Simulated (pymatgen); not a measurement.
# Reading strain from powder lines: Cs₃Bi₂

Cs₃Bi₂, monoclinic, space group C2/c (No. 15); a = 10.078 Å, b = 10.321 Å, c = 10.145 Å and β = 105.2°. Kinematic patterns for X-rays of 0.5 Å, computed for this cell and for copies with all axes scaled by −2.0 % and +0.5 %.

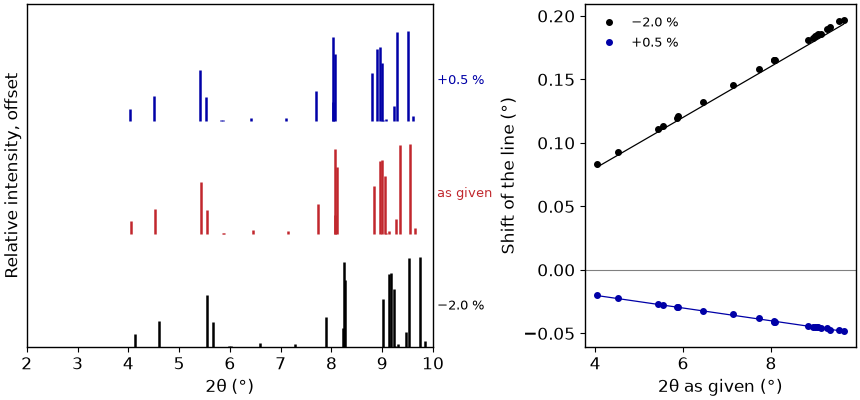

When every axis shrinks by 2.0 %, (110) at 4.05° moves by 0.08° and (312̄) at 9.65° by 0.20°. Differentiating Bragg's law gives Δ(2θ) = −2 tan θ · Δd/d (the curves on the right), so the same strain shifts lines at high angles most. That's why lattice constants are best taken from them.

Run times and hardware (pymatgen, X-ray powder pattern, Cs3Bi2): 3 runs, 0.97 to 1.1 s each, on 1 thread of Intel Xeon 6975P-C (Granite Rapids), shared host.
